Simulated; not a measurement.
**Sb_O in Al2O3 (R-3c), charge +1**

Aim: the structure, spin and electronic states of Sb_O in Al2O3 (R-3c) with charge +1. The model is a cell of 80 host atoms with 1 O taken out and 1 Sb put in.

Main program and level: unnamed code; plane-wave PAW DFT, PBEsol; relaxation and single points of a defect supercell at fixed charge in a uniform background.

In doubt: warnings of the run leave room for a lower electronic state, so energies may not be the lowest and differences between runs may mislead.

**1. The starting structure**

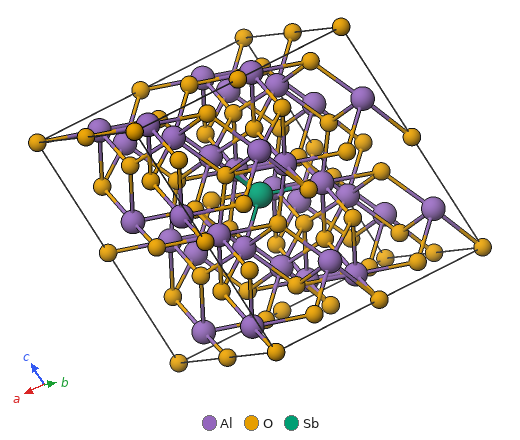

The starting structure, seen slightly off an axis (aluminium purple, oxygen orange, antimony teal). Bonds to atoms that aren't drawn are left out. Some periodic images of atoms are drawn too.

The cell holds 80 atoms: 32 Al, 47 O and 1 Sb. Its edges and angles: a = 10.278 Å, b = 10.278 Å, c = 10.278 Å, α = 55.3°, β = 55.3°, γ = 55.3°. It derives from Al2O3 (space group R-3c). Nearest the centre at fractional (0.625, 0.278, 0.472): Sb49 at 0.00 Å, Al2 at 1.86 Å, Al41 at 1.86 Å, Al53 at 1.97 Å, Al54 at 1.97 Å, O16 at 2.53 Å, O80 at 2.53 Å, O58 at 2.62 Å. The cell carries charge +1.

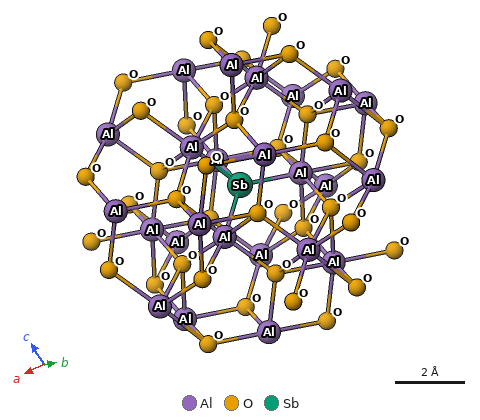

The atoms within 5 Å of the centre.

Coordinates:

```xyz
80
Lattice="4.7733 2.7559 8.6752 -4.7733 2.7559 8.6752 0.0000 -5.5117 8.6752" Properties=species:S:1:pos:R:3 pbc="T T T"
Al    0.0000    0.0000    8.4317
Al    0.0000    0.0000   11.0876
Al    0.0000    0.0000    1.9253
Al    0.0000    0.0000    4.5811
O     0.9268   -1.3779    5.4220
O     1.6567    0.1137    7.5908
O    -1.6567   -0.1137    5.4220
O     0.7299    1.4916    5.4220
O    -0.7299   -1.4916    7.5908
O    -0.9268    1.3779    7.5908
Al    0.0000   -2.7559   12.7694
Al    0.0000   -2.7559   15.4252
Al    0.0000   -2.7559    6.2629
Al    0.0000   -2.7559    8.9188
O     0.9268   -4.1338    9.7597
O     1.6567   -2.6422   11.9285
O    -1.6567   -2.8696    9.7597
O     0.7299   -1.2642    9.7597
O    -0.7299   -4.2475   11.9285
O    -0.9268   -1.3779   11.9285
Al   -2.3867    1.3779   12.7694
Al   -2.3867    1.3779   15.4252
Al   -2.3867    1.3779    6.2629
Al   -2.3867    1.3779    8.9188
O    -1.4598    0.0000    9.7597
O    -0.7299    1.4916   11.9285
O    -4.0434    1.2642    9.7597
O    -1.6567    2.8696    9.7597
O    -3.1166   -0.1137   11.9285
O    -3.3135    2.7559   11.9285
Al   -2.3867   -1.3779   17.1070
Al   -2.3867   -1.3779   19.7628
Al   -2.3867   -1.3779   10.6005
Al   -2.3867   -1.3779   13.2564
O    -1.4598   -2.7559   14.0973
O    -0.7299   -1.2642   16.2661
O    -4.0434   -1.4916   14.0973
O    -1.6567    0.1137   14.0973
O    -3.1166   -2.8696   16.2661
O    -3.3135    0.0000   16.2661
Al    2.3867    1.3779   12.7694
Al    2.3867    1.3779   15.4252
Al    2.3867    1.3779    6.2629
Al    2.3867    1.3779    8.9188
O     3.3135    0.0000    9.7597
O     4.0434    1.4916   11.9285
O     0.7299    1.2642    9.7597
O     3.1166    2.8696    9.7597
Sb    1.6567   -0.1137   11.9285
O     1.4598    2.7559   11.9285
Al    2.3867   -1.3779   17.1070
Al    2.3867   -1.3779   19.7628
Al    2.3867   -1.3779   10.6005
Al    2.3867   -1.3779   13.2564
O     3.3135   -2.7559   14.0973
O     4.0434   -1.2642   16.2661
O     0.7299   -1.4916   14.0973
O     3.1166    0.1137   14.0973
O     1.6567   -2.8696   16.2661
O     1.4598    0.0000   16.2661
Al    0.0000    2.7559   17.1070
Al    0.0000    2.7559   19.7628
Al    0.0000    2.7559   10.6005
Al    0.0000    2.7559   13.2564
O     0.9268    1.3779   14.0973
O     1.6567    2.8696   16.2661
O    -1.6567    2.6422   14.0973
O     0.7299    4.2475   14.0973
O    -0.7299    1.2642   16.2661
O    -0.9268    4.1338   16.2661
Al    0.0000    0.0000   21.4446
Al    0.0000    0.0000   24.1004
Al    0.0000    0.0000   14.9382
Al    0.0000    0.0000   17.5940
O     0.9268   -1.3779   18.4349
O     1.6567    0.1137   20.6037
O    -1.6567   -0.1137   18.4349
O     0.7299    1.4916   18.4349
O    -0.7299   -1.4916   20.6037
O    -0.9268    1.3779   20.6037
```

The host's dielectric constants go in as inputs: (3.29, 3.29, 3.26) for the electrons alone, (9.66, 9.66, 11.75) with the ions, from a response run on this crystal (DFPT, PBEsol) at that run's own cell.

The cell's shortest repeat is 9.5 Å.

**2. Relaxing the atoms, PBEsol**

Each atom starts 0.05 Å or so off its site in a random direction: a symmetric start keeps its symmetry, and would miss off-centre moves and Jahn–Teller distortions. Forces are taken at one point at (¼, ¼, ¼). The cell holds 1 electron fewer than the neutral one, with a uniform background that keeps it neutral on the whole.

File qp1.relax/input.yaml:

```yaml
crystal:
  lattice:
    - [2.38665266, 1.37793456, 4.33762254]
    - [-2.38665266, 1.37793456, 4.33762254]
    - [0.0, -2.75586912, 4.33762254]
  atoms:
    - { symbol: Al, position: [0.6479532, 0.6479532, 0.6479532] }
    - { symbol: Al, position: [0.8520468, 0.8520468, 0.8520468] }
    - { symbol: Al, position: [0.1479532, 0.1479532, 0.1479532] }
    - { symbol: Al, position: [0.3520468, 0.3520468, 0.3520468] }
    - { symbol: O, position: [0.44416831, 0.05583169, 0.75] }
    - { symbol: O, position: [0.94416831, 0.25, 0.55583169] }
    - { symbol: O, position: [0.05583169, 0.75, 0.44416831] }
    - { symbol: O, position: [0.75, 0.44416831, 0.05583169] }
    - { symbol: O, position: [0.25, 0.55583169, 0.94416831] }
    - { symbol: O, position: [0.55583169, 0.94416831, 0.25] }
  supercell: [2, 2, 2]
  defects: [{ substitution: { at: 48, symbol: Sb } }]
total_charge: 1
basis:
  ecutwfc: 420
  xc_grid: 2
hamiltonian:
  xc: pbesol
  pseudopotentials: { kind: paw, paw: { folder: soft_1 }, xc_functional: pbe }
kpoints:
  mp_grid: { grid: [1, 1, 1], shift: [0.25, 0.25, 0.25] }
scf:
  occupations: { method: fixed }
  max_iter: 60
output:
  forces: true
  charged_corrections: { epsilon: [3.29, 3.29, 3.26], static_epsilon: [9.66, 9.66, 11.75] }
relax:
  f_tol: 0.02
  max_steps: 80
  random_displacement: { amplitude: 0.05, seed: 4636 }
checkpoint:
  write: "../qp1.relax.run"
  compress: false
  write_wavefunctions: true
  write_every: 100000
```

The run is started by

```bash
$ dft run input.yaml --threads 4 --pin off --max-ram 7536MiB --backend cpu --events-out ev --progress --plain --runs-dir out
```

Numbers of over 12 decimals in the logs are rounded to 6 here.

The log of the run:

```text
[... repeated set-up lines and file paths are left out, and long positions are rounded to six places ...]
Engine: dft, aarch64-unknown-linux-gnu
Pseudopotentials: kind: paw
Pseudopotential: Al, paw, valence charge 3, recommended cutoff 420 eV (normal), soft_1/Al.paw
Pseudopotential: O, paw, valence charge 6, recommended cutoff 420 eV (normal), soft_1/O.paw
Pseudopotential: Sb, paw, valence charge 15, recommended cutoff 420 eV (normal), soft_1/Sb.paw
Functional definition: PBEsol
  exchange = pbesol_x
  correlation = pbesol_c
Crystal: 80 atoms, lattice volume = 684.717 Å³
Basis set: ecut = 420 eV, 13355 PW (Γ), exchange–correlation on 144×144×144 points (8 copies of the dense FFT grid, shifted against one another)
Bands: 276, of which v1, the nominal top of the filled ones, is band 196 counted from 1 (195 counted from 0)
Symmetry: 1 space group operations
k-points: 1
Non-local potential: Al, projectors of the file, l = 0: 2, l = 1: 2, l = 2: 1
Non-local potential: O, projectors of the file, l = 0: 2, l = 1: 2, l = 2: 1
Non-local potential: Sb, projectors of the file, l = 0: 2, l = 1: 2, l = 2: 2, l = 3: 1
PAW form: soft (Blöchl's): semilocal exchange-correlation on the pseudo side does not see the compensation charge
PAW frozen core: Al, regenerated for the run's functional, and the local potential with it (the file was generated under x = pbe(κ = 0.804, μ = 0.219515), c = pbe(β = 0.066725))
PAW frozen core: O, regenerated for the run's functional, and the local potential with it (the file was generated under x = pbe(κ = 0.804, μ = 0.219515), c = pbe(β = 0.066725))
PAW frozen core: Sb, regenerated for the run's functional, and the local potential with it (the file was generated under x = pbe(κ = 0.804, μ = 0.219515), c = pbe(β = 0.066725))
PAW one-centre angular grid: Al, 110 points (default); XC on 64 Gauss nodes
PAW one-centre angular grid: O, 110 points (default); XC on 64 Gauss nodes
PAW one-centre angular grid: Sb, 590 points (default); XC on 64 Gauss nodes
Initial density: superposition of atomic densities (chi_scale 0.1, normalization cell, long waves kept (reshape's long-wave potential 0.70 eV rms))
Initial wavefunctions: pseudopotential atomic-orbital guess
Functional: x = pbesol(κ = 0.804, μ = 0.123457), c = pbesol(β = 0.046)
SCF iter   1: F=—  HF=-49696.216200 eV  |F-HF|=—  |Δ(HF+E_count)|=         —  Δρ=1.16e-1  dr2=1.24e2  ethr=3.10e-3  ⟨swp⟩=6.0  Hψ=1050  notcnv=0  defer=76
preconditioner: auto → Resta (q_TF=auto, 2.486 Å⁻¹)  ε∞=3.4  [insulator: Δε(μ)=0.117 eV  Ē_g=17.950 eV  n_scr=174 (ndim 8)  ℏωp=27.7 eV  f_vac=0.000  ε∞_Penn≈3.4]
SCF iter   2: F=—  HF=-49664.054960 eV  |F-HF|=—  |Δ(HF+E_count)|=    3.22e1  Δρ=4.47e-2  dr2=1.12e1  ethr=3.10e-3  ⟨swp⟩=3.0  Hψ=496  notcnv=0  defer=78
SCF iter   3: F=—  HF=-49661.231301 eV  |F-HF|=—  |Δ(HF+E_count)|=    2.82e0  Δρ=2.69e-2  dr2=4.18e0  ethr=2.86e-3  ⟨swp⟩=4.0  Hψ=437  notcnv=0  defer=78
SCF iter   4: F=—  HF=-49661.460020 eV  |F-HF|=—  |Δ(HF+E_count)|=   2.29e-1  Δρ=2.14e-2  dr2=3.21e0  ethr=1.07e-3  ⟨swp⟩=3.0  Hψ=431  notcnv=0  defer=78
SCF iter   5: F=—  HF=-49660.825101 eV  |F-HF|=—  |Δ(HF+E_count)|=   6.35e-1  Δρ=9.39e-3  dr2=6.98e-1  ethr=8.18e-4  ⟨swp⟩=3.0  Hψ=350  notcnv=0  defer=78
SCF iter   6: F=—  HF=-49660.679117 eV  |F-HF|=—  |Δ(HF+E_count)|=   1.46e-1  Δρ=5.03e-3  dr2=2.06e-1  ethr=1.78e-4  ⟨swp⟩=3.0  Hψ=431  notcnv=0  defer=78
SCF iter   7: F=—  HF=-49660.794837 eV  |F-HF|=—  |Δ(HF+E_count)|=   1.16e-1  Δρ=1.57e-2  dr2=2.16e0  ethr=5.24e-5  ⟨swp⟩=3.0  Hψ=541  notcnv=0  defer=78  recentre
SCF iter   8: F=—  HF=-49660.678775 eV  |F-HF|=—  |Δ(HF+E_count)|=   1.16e-1  Δρ=3.99e-3  dr2=1.42e-1  ethr=5.24e-5  ⟨swp⟩=3.0  Hψ=349  notcnv=0  defer=78
SCF iter   9: F=—  HF=-49660.679226 eV  |F-HF|=—  |Δ(HF+E_count)|=   4.50e-4  Δρ=5.82e-3  dr2=2.99e-1  ethr=3.63e-5  ⟨swp⟩=2.0  Hψ=203  notcnv=0  defer=78
SCF iter  10: F=—  HF=-49660.688079 eV  |F-HF|=—  |Δ(HF+E_count)|=   8.85e-3  Δρ=1.31e-2  dr2=1.51e0  ethr=3.63e-5  ⟨swp⟩=2.0  Hψ=348  notcnv=0  defer=78  recentre
SCF iter  11: F=—  HF=-49660.677496 eV  |F-HF|=—  |Δ(HF+E_count)|=   1.06e-2  Δρ=5.35e-3  dr2=2.54e-1  ethr=3.63e-5  ⟨swp⟩=2.0  Hψ=347  notcnv=0  defer=78
SCF iter  12: F=—  HF=-49660.669161 eV  |F-HF|=—  |Δ(HF+E_count)|=   8.34e-3  Δρ=3.71e-3  dr2=1.23e-1  ethr=3.63e-5  ⟨swp⟩=1.0  Hψ=202  notcnv=0  defer=77
SCF iter  13: F=—  HF=-49660.663668 eV  |F-HF|=—  |Δ(HF+E_count)|=   5.49e-3  Δρ=3.05e-3  dr2=8.28e-2  ethr=3.13e-5  ⟨swp⟩=1.0  Hψ=202  notcnv=0  defer=75
SCF iter  14: F=—  HF=-49660.672860 eV  |F-HF|=—  |Δ(HF+E_count)|=   9.19e-3  Δρ=1.43e-2  dr2=1.82e0  ethr=2.11e-5  ⟨swp⟩=2.0  Hψ=203  notcnv=0  defer=77  recentre
SCF iter  15: F=—  HF=-49660.662314 eV  |F-HF|=—  |Δ(HF+E_count)|=   1.05e-2  Δρ=3.44e-3  dr2=1.04e-1  ethr=2.11e-5  ⟨swp⟩=1.0  Hψ=202  notcnv=0  defer=77
SCF iter  16: F=—  HF=-49660.663061 eV  |F-HF|=—  |Δ(HF+E_count)|=   7.47e-4  Δρ=5.58e-3  dr2=2.74e-1  ethr=2.11e-5  ⟨swp⟩=1.0  Hψ=202  notcnv=0  defer=74  recentre
SCF iter  17: F=—  HF=-49660.661044 eV  |F-HF|=—  |Δ(HF+E_count)|=   2.02e-3  Δρ=2.56e-3  dr2=5.80e-2  ethr=2.11e-5  ⟨swp⟩=1.0  Hψ=202  notcnv=0  defer=74
SCF iter  18: F=—  HF=-49660.660130 eV  |F-HF|=—  |Δ(HF+E_count)|=   9.14e-4  Δρ=2.91e-4  dr2=7.11e-4  ethr=1.48e-5  ⟨swp⟩=1.0  Hψ=202  notcnv=0  defer=74
SCF iter  19: F=—  HF=-49660.660781 eV  |F-HF|=—  |Δ(HF+E_count)|=   6.51e-4  Δρ=2.27e-3  dr2=4.57e-2  ethr=1.81e-7  ⟨swp⟩=2.0  Hψ=277  notcnv=0  defer=74
SCF iter  20: F=—  HF=-49660.660745 eV  |F-HF|=—  |Δ(HF+E_count)|=   3.52e-5  Δρ=1.17e-3  dr2=1.20e-2  ethr=1.81e-7  ⟨swp⟩=1.0  Hψ=202  notcnv=0  defer=74
SCF iter  21: F=—  HF=-49660.661060 eV  |F-HF|=—  |Δ(HF+E_count)|=   3.14e-4  Δρ=1.88e-3  dr2=3.13e-2  ethr=1.81e-7  ⟨swp⟩=1.0  Hψ=202  notcnv=0  defer=74  recentre
SCF iter  22: F=—  HF=-49660.660900 eV  |F-HF|=—  |Δ(HF+E_count)|=   1.59e-4  Δρ=1.93e-3  dr2=3.28e-2  ethr=1.81e-7  ⟨swp⟩=1.0  Hψ=202  notcnv=0  defer=74
SCF iter  23: F=—  HF=-49660.660664 eV  |F-HF|=—  |Δ(HF+E_count)|=   2.36e-4  Δρ=2.30e-3  dr2=4.69e-2  ethr=1.81e-7  ⟨swp⟩=2.0  Hψ=346  notcnv=0  defer=74
SCF iter  24: F=—  HF=-49660.660611 eV  |F-HF|=—  |Δ(HF+E_count)|=   5.32e-5  Δρ=1.17e-3  dr2=1.22e-2  ethr=1.81e-7  ⟨swp⟩=1.0  Hψ=202  notcnv=0  defer=74
SCF iter  25: F=—  HF=-49660.660548 eV  |F-HF|=—  |Δ(HF+E_count)|=   6.30e-5  Δρ=6.83e-4  dr2=4.11e-3  ethr=1.81e-7  ⟨swp⟩=1.0  Hψ=202  notcnv=0  defer=74
SCF iter  26: F=—  HF=-49660.660522 eV  |F-HF|=—  |Δ(HF+E_count)|=   2.60e-5  Δρ=3.63e-5  dr2=1.14e-5  ethr=1.81e-7  ⟨swp⟩=1.0  Hψ=202  notcnv=0  defer=74
[...]
relax step   3: F+E_penalty+E_count = -49674.98191041 eV  Δ(F+E_penalty+E_count) = -5.039e0 eV  max|allowed force component| = 2.178e0 eV/Å  Δτ_max = 0.2000 Å  (10 SCF iters, accepted)
relax step   4: F+E_penalty+E_count = -49675.57741388 eV  Δ(F+E_penalty+E_count) = -5.955e-1 eV  max|allowed force component| = 5.853e-1 eV/Å  Δτ_max = 0.1405 Å  (9 SCF iters, accepted)
relax step   5: F+E_penalty+E_count = -49675.69339493 eV  Δ(F+E_penalty+E_count) = -1.160e-1 eV  max|allowed force component| = 3.574e-1 eV/Å  Δτ_max = 0.0588 Å  (9 SCF iters, accepted)
relax step   6: F+E_penalty+E_count = -49675.71945307 eV  Δ(F+E_penalty+E_count) = -2.606e-2 eV  max|allowed force component| = 1.958e-1 eV/Å  Δτ_max = 0.0163 Å  (7 SCF iters, accepted)
relax step   7: F+E_penalty+E_count = -49675.73596001 eV  Δ(F+E_penalty+E_count) = -1.651e-2 eV  max|allowed force component| = 2.719e-1 eV/Å  Δτ_max = 0.1445 Å  (9 SCF iters, accepted)
relax step   8: F+E_penalty+E_count = -49675.75863233 eV  Δ(F+E_penalty+E_count) = -2.267e-2 eV  max|allowed force component| = 1.414e-1 eV/Å  Δτ_max = 0.0319 Å  (7 SCF iters, accepted)
relax step   9: F+E_penalty+E_count = -49675.82904257 eV  Δ(F+E_penalty+E_count) = -7.041e-2 eV  max|allowed force component| = 5.082e-1 eV/Å  Δτ_max = 0.2000 Å  (9 SCF iters, accepted)
relax step  10: F+E_penalty+E_count = -49675.98418082 eV  Δ(F+E_penalty+E_count) = -1.551e-1 eV  max|allowed force component| = 7.655e-1 eV/Å  Δτ_max = 0.1952 Å  (9 SCF iters, accepted)
relax step  11: F+E_penalty+E_count = -49676.15157562 eV  Δ(F+E_penalty+E_count) = -1.674e-1 eV  max|allowed force component| = 1.005e0 eV/Å  Δτ_max = 0.1950 Å  (9 SCF iters, accepted)
relax step  12: F+E_penalty+E_count = -49676.18648128 eV  Δ(F+E_penalty+E_count) = -3.491e-2 eV  max|allowed force component| = 1.869e0 eV/Å  Δτ_max = 0.1773 Å  (9 SCF iters, accepted)
relax step  13: F+E_penalty+E_count = -49676.40291706 eV  Δ(F+E_penalty+E_count) = -2.164e-1 eV  max|allowed force component| = 8.155e-1 eV/Å  Δτ_max = 0.1091 Å  (9 SCF iters, accepted)
relax step  14: F+E_penalty+E_count = -49676.50071457 eV  Δ(F+E_penalty+E_count) = -9.780e-2 eV  max|allowed force component| = 2.166e-1 eV/Å  Δτ_max = 0.0563 Å  (8 SCF iters, accepted)
relax step  15: F+E_penalty+E_count = -49676.50884313 eV  Δ(F+E_penalty+E_count) = -8.129e-3 eV  max|allowed force component| = 1.653e-1 eV/Å  Δτ_max = 0.0307 Å  (7 SCF iters, accepted)
relax step  16: F+E_penalty+E_count = -49676.51160014 eV  Δ(F+E_penalty+E_count) = -2.757e-3 eV  max|allowed force component| = 4.772e-2 eV/Å  Δτ_max = 0.0222 Å  (6 SCF iters, accepted)
SCF iter   1: F=—  HF=-49676.512456 eV  |F-HF|=—  |Δ(HF+E_count)|=         —  Δρ=4.61e-4  dr2=1.40e-3  ethr=3.44e-6  ⟨swp⟩=5.0  Hψ=533  notcnv=0  defer=78
SCF iter   2: F=—  HF=-49676.512092 eV  |F-HF|=—  |Δ(HF+E_count)|=   3.65e-4  Δρ=2.31e-4  dr2=3.27e-4  ethr=3.57e-7  ⟨swp⟩=2.0  Hψ=481  notcnv=0  defer=78
SCF iter   3: F=—  HF=-49676.511984 eV  |F-HF|=—  |Δ(HF+E_count)|=   1.08e-4  Δρ=8.69e-5  dr2=3.84e-5  ethr=8.33e-8  ⟨swp⟩=2.0  Hψ=396  notcnv=0  defer=76
SCF iter   4: F=—  HF=-49676.512463 eV  |F-HF|=—  |Δ(HF+E_count)|=   4.79e-4  Δρ=2.67e-5  dr2=3.18e-6  ethr=9.79e-9  ⟨swp⟩=2.0  Hψ=377  notcnv=0  defer=76
SCF iter   5: F=—  HF=-49676.512463 eV  |F-HF|=—  |Δ(HF+E_count)|=   4.25e-7  Δρ=6.84e-6  dr2=2.35e-7  ethr=8.12e-10  ⟨swp⟩=2.0  Hψ=396  notcnv=0  defer=76
SCF iter   6: F=-49676.512463 eV  HF=-49676.512463 eV  |F-HF|=1.66e-8  |Δ(HF+E_count)|=   1.29e-8  Δρ=2.79e-6  dr2=3.86e-8  ethr=2.55e-11  ⟨swp⟩=4.0  Hψ=843  notcnv=0
SCF 17 converged in 6 iterations: F = -49676.512463 eV  dr2 = 3.86e-8
relax step  17: F+E_penalty+E_count = -49676.51246259 eV  Δ(F+E_penalty+E_count) = -8.624e-4 eV  max|allowed force component| = 1.913e-2 eV/Å  Δτ_max = 0.0142 Å  (6 SCF iters, accepted)
NSCF: frozen V_eff on 1 k-points
the band table was solved once a step of the walk had ended and its energy, with any forces and stress, was formed, with the checks that follow a solve (1421 applications of the Hamiltonian). They found nothing against the state; [...]
SCF converged after 6 iterations
Free energy (F): -49676.512463 eV
Harris-Foulkes:  -49676.512463 eV  (|F-HF|=1.66e-8)
Internal energy: -49676.512463 eV  (E = F + TS)
E sigma→0 (E₀):  -49676.512463 eV
Fermi energy:    11.138099 eV
--- Per-component energies (eV) ---
  E_band       = 447.624210
  E_kinetic    = 9113.504526
  E_local      = -16710.594414  (includes V_loc(G=0)·N_el)
  E_nonlocal   = 3177.772669
  E_hartree    = 6417.130393
  E_xc         = -4710.164477
  E_vxc        = -5417.508024  (∫ρ·V_xc dr)
  E_paw        = -26497.283508  (= ΣΔE_a)
  E_vpaw       = -2549.847085  (= ΣTr[D̂ρ^β])
  E_aug_tail   = 0.037327  (compensation charges beyond the density's cutoff)
  E_ewald      = -20469.517816
  E_core_change = 2.602837  (= ΣΔE_core)
  E_smearing   = -0.000000  (= −TS)
  E_closure    = -0.000000  (closes the sum)
  E_deformation_potential = 19.076588  (in the stress; not in F)
  Σ components = -49676.512463   (vs F -49676.512463, Δ=0.00e0)
--- Forces (eV/Å), atoms counted from 1 ---
  atom   1  Al    -0.00380449     0.00062806    -0.00657345
  atom   2  Al    -0.00094451     0.00033278    -0.00155400
  [... 13 atoms left out ...]
  atom  16  O     -0.00011467     0.00268320    -0.00346469
  [... 1 atom left out ...]
  atom  18  O      0.00055706    -0.00035283     0.00462961
  [... 22 atoms left out ...]
  atom  41  Al    -0.00333026    -0.00786706    -0.00654307
  [... 3 atoms left out ...]
  atom  45  O     -0.00341206     0.00052715     0.00119094
  [... 3 atoms left out ...]
  atom  49  Sb     0.01912618     0.00058940     0.00405499
  [... 3 atoms left out ...]
  atom  53  Al    -0.00106672     0.00067947     0.00494233
  atom  54  Al    -0.00550986     0.00471093    -0.00568772
  [... 3 atoms left out ...]
  atom  58  O      0.00294367     0.00274742     0.00254713
  [... 21 atoms left out ...]
  atom  80  O     -0.00285393     0.00239731     0.00030084
  max |Σ_I F_I| component: 9.10e-5 eV/Å
--- Charged-cell corrections in eV (Makov–Payne, q = +1.000 e, ε = [9.660, 9.660, 11.750]) ---
  F (periodic)     = -49676.512463  (uncorrected; the corrections below are reported, never added to it)
  E_corr1          = +0.228800  (monopole, q²α_M/2ε̄L, of the cell on which ε is isotropic)
  F Makov-Payne    = -49676.283663  (F + E_corr1; no measured alignment; for a localised charge, not one spread in a band: unchecked)
  no potential alignment in this run, which stands beside a crystal: run the host's input off dft write-host-input, and read the two finished runs by dft place-levels (neither reads a slab, a wire or a sheet, whose cell leaves a vacuum)
--- Band table (eV) ---
  k-point 0: bands = ["-17.2356", "-17.0890", "-17.0519", "-16.7976", [... 268 left out ...] "20.8262", "20.9178", "20.9678", "20.9937"]
--- Relaxed structure (17 steps of the walk, 17 accepted, 0 SCFs on fresh bases) ---
  F+E_penalty+E_count = -49676.51246259 eV   max|allowed force component| = 1.913e-2 eV/Å
  atoms:
    - { symbol: Al, position: [0.326954, 0.316966, 0.339116] }
    - { symbol: Al, position: [0.335440, 0.560903, 0.428806] }
    [... 13 atoms left out ...]
    - { symbol: O, position: [0.472979, 0.113563, 0.786193] }
    [... 1 atom left out ...]
    - { symbol: O, position: [0.367197, 0.186208, 0.539154] }
    [... 22 atoms left out ...]
    - { symbol: Al, position: [0.857222, 0.331281, 0.302144] }
    [... 3 atoms left out ...]
    - { symbol: O, position: [0.724846, 0.018051, 0.377646] }
    [... 3 atoms left out ...]
    - { symbol: Sb, position: [0.585262, 0.322304, 0.424996] }
    [... 3 atoms left out ...]
    - { symbol: Al, position: [0.559696, 0.050369, 0.590250] }
    - { symbol: Al, position: [0.688998, 0.156033, 0.684231] }
    [... 3 atoms left out ...]
    - { symbol: O, position: [0.878538, 0.220751, 0.526677] }
    [... 21 atoms left out ...]
    - { symbol: O, position: [0.784635, 0.965240, 0.625636] }
```

Wall time 3.1 min (4 threads of Arm Neoverse V1, shared host); peak memory 1.4 GiB; 12 min of CPU time.

[end of part 1 of 2]

[Logs are printed without paths, hosts, clocks, repeated set-up lines and the standing remarks that a program may print on its own settings, such as how far it seeks lower states.]

[Hosts, paths, dates, database ids (printed as entryN), source tags and the programs' standing remarks are cut or masked in the printed files.]

[A defect's name tells the site on which it was built; relaxed atoms can leave that site.]

[For some hosts the program warned that the k-mesh of the response run may be too coarse for force constants and the static dielectric constant; such warnings are not shown here.]
